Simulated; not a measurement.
System: HfB₂, space group P6/mmm (No. 191).

The given structure:
```
CELL_PARAMETERS angstrom
3.14000 0.00000 0.00000
-1.57000 2.71932 0.00000
0.00000 0.00000 3.48000
ATOMIC_POSITIONS crystal
Hf 0.00000 0.00000 0.00000
B 0.66667 0.33333 0.50000
B 0.33333 0.66667 0.50000
```

Method: all-electron LAPW DFT, no spin polarisation; energies at scaled volumes of the given cell, shape and fractions fixed, counted from the fit's minimum, third-order Birch-Murnaghan fit. Level: PBEsol.

```json
{"setting": "k mesh", "value": "10×10×8"}
{"setting": "occupations", "value": "Fermi–Dirac"}
{"setting": "smearing width", "value": "0.05 eV"}
{"setting": "potentials", "value": "all electron LAPW, scalar relativistic"}
{"setting": "program settings", "value": "basis error eV/atom 0.002"}
```

Describe the result: the energy and pressure against volume. The volume takes the values 9.31, 9.51, 9.71, 9.90, 10.10, 10.30, 10.50 Å³/atom.

A third-order Birch–Murnaghan fit gives V0 = 9.74 Å³/atom, B0 = 262 GPa and B′ = 3.9. The energy is 16.59 meV/atom at volume 9.31 Å³/atom and 42.86 meV/atom at 10.50 Å³/atom; the lowest computed point is at volume 9.71 Å³/atom (0.09 meV/atom). The pressure falls from 12.86 GPa at volume 9.31 Å³/atom to −17.00 GPa at 10.50 Å³/atom, and changes sign near 9.74 Å³/atom.

```tsv
volume (Å³/atom)	energy (meV/atom)	pressure (GPa)
9.31	16.59	12.86
9.51	4.64	6.58
9.71	0.09	0.89
9.90	2.24	-4.26
10.10	10.45	-8.93
10.30	24.16	-13.17
10.50	42.86	-17.00
```

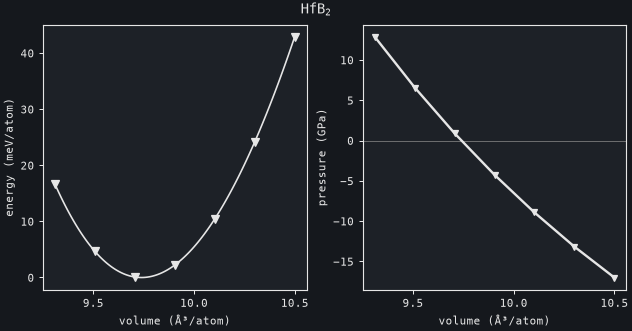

Keep in mind: shape and atomic fractions are frozen while scaling, which makes layered, chain and framework solids too stiff.

Cost: the PBEsol equation of state behind this (3 atoms in its input) took 54 s of wall time on 2 threads of Arm Neoverse V1. The host was shared, and the program was a development build.
